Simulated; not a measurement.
# I₂: crystal structure

I₂, monoclinic, space group P2₁/c (No. 14), a = 4.497 Å, b = 4.377 Å, c = 9.168 Å and β = 116.0°. Cell and atoms were relaxed with PBEsol.

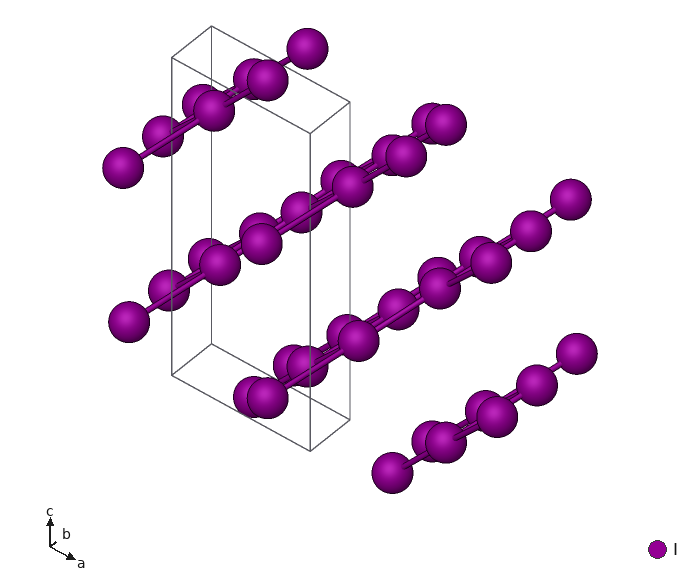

Thin lines mark the conventional cell. Atoms beyond the cell are drawn where they complete the neighbours of those inside.

Each I has three I neighbours, one at 2.82 Å and two at 3.29 Å. The bonds drawn link the atoms into layers; none run from one layer to the next.

The conventional cell holds 4 formula units in 162.2 Å³, which makes a density of 5.20 g/cm³. Whether I₂ takes this structure at room conditions isn't tested here.

Measured cost: 2.2 min on 4 threads of Arm Neoverse V2, shared host (cell relaxation, PBEsol, I, 4 atoms, k-mesh 10×8×6, cutoff 420 eV).
